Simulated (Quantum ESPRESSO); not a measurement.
# Atomic motion in the optical modes of Na₂S

Na₂S, cubic, space group Fm3̄m (No. 225); a = 6.547 Å. Drawn is one of the zone-centre modes. The arrows give direction and relative size of each atom's displacement. Modes computed with PBEsol in Quantum ESPRESSO (a plane-wave cutoff of 1197 eV and 8 × 8 × 8 k-points).

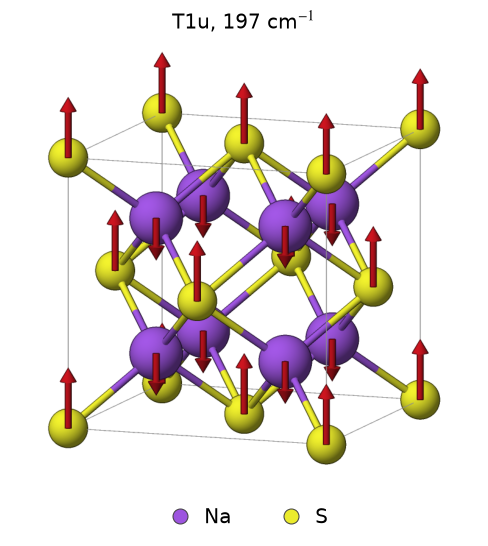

The T1u mode at 197 cm⁻¹ is threefold, so the motion can also point elsewhere; in it S has 59 % of the kinetic energy. For polar vibrations these are the transverse frequencies; the longitudinal partner, which the crystal's own electric field lifts, lies higher.

Measured cost of this study's runs, whether or not they are used above (PBEsol, Na2S, 3 atoms, k-mesh 8×8×8, cutoff 88 Ry), on shared hosts:

| program | run | hardware | wall time |
| --- | --- | --- | --- |
| Quantum ESPRESSO's pw.x | SCF | 4 MPI ranks of Intel Xeon Platinum 8559C (Emerald Rapids) | 20 s |
| Quantum ESPRESSO's ph.x | phonons by linear response | 4 MPI ranks of Intel Xeon Platinum 8559C (Emerald Rapids) | 6 min |
| Quantum ESPRESSO's dynmat.x | zone-centre modes, IR and Raman | 1 thread of Intel Xeon Platinum 8559C (Emerald Rapids) | 0.57 s |

Each time is that of one step. Some steps read the files of earlier runs, which need not all be listed here.

[This study's Quantum ESPRESSO runs used version 7.5.]
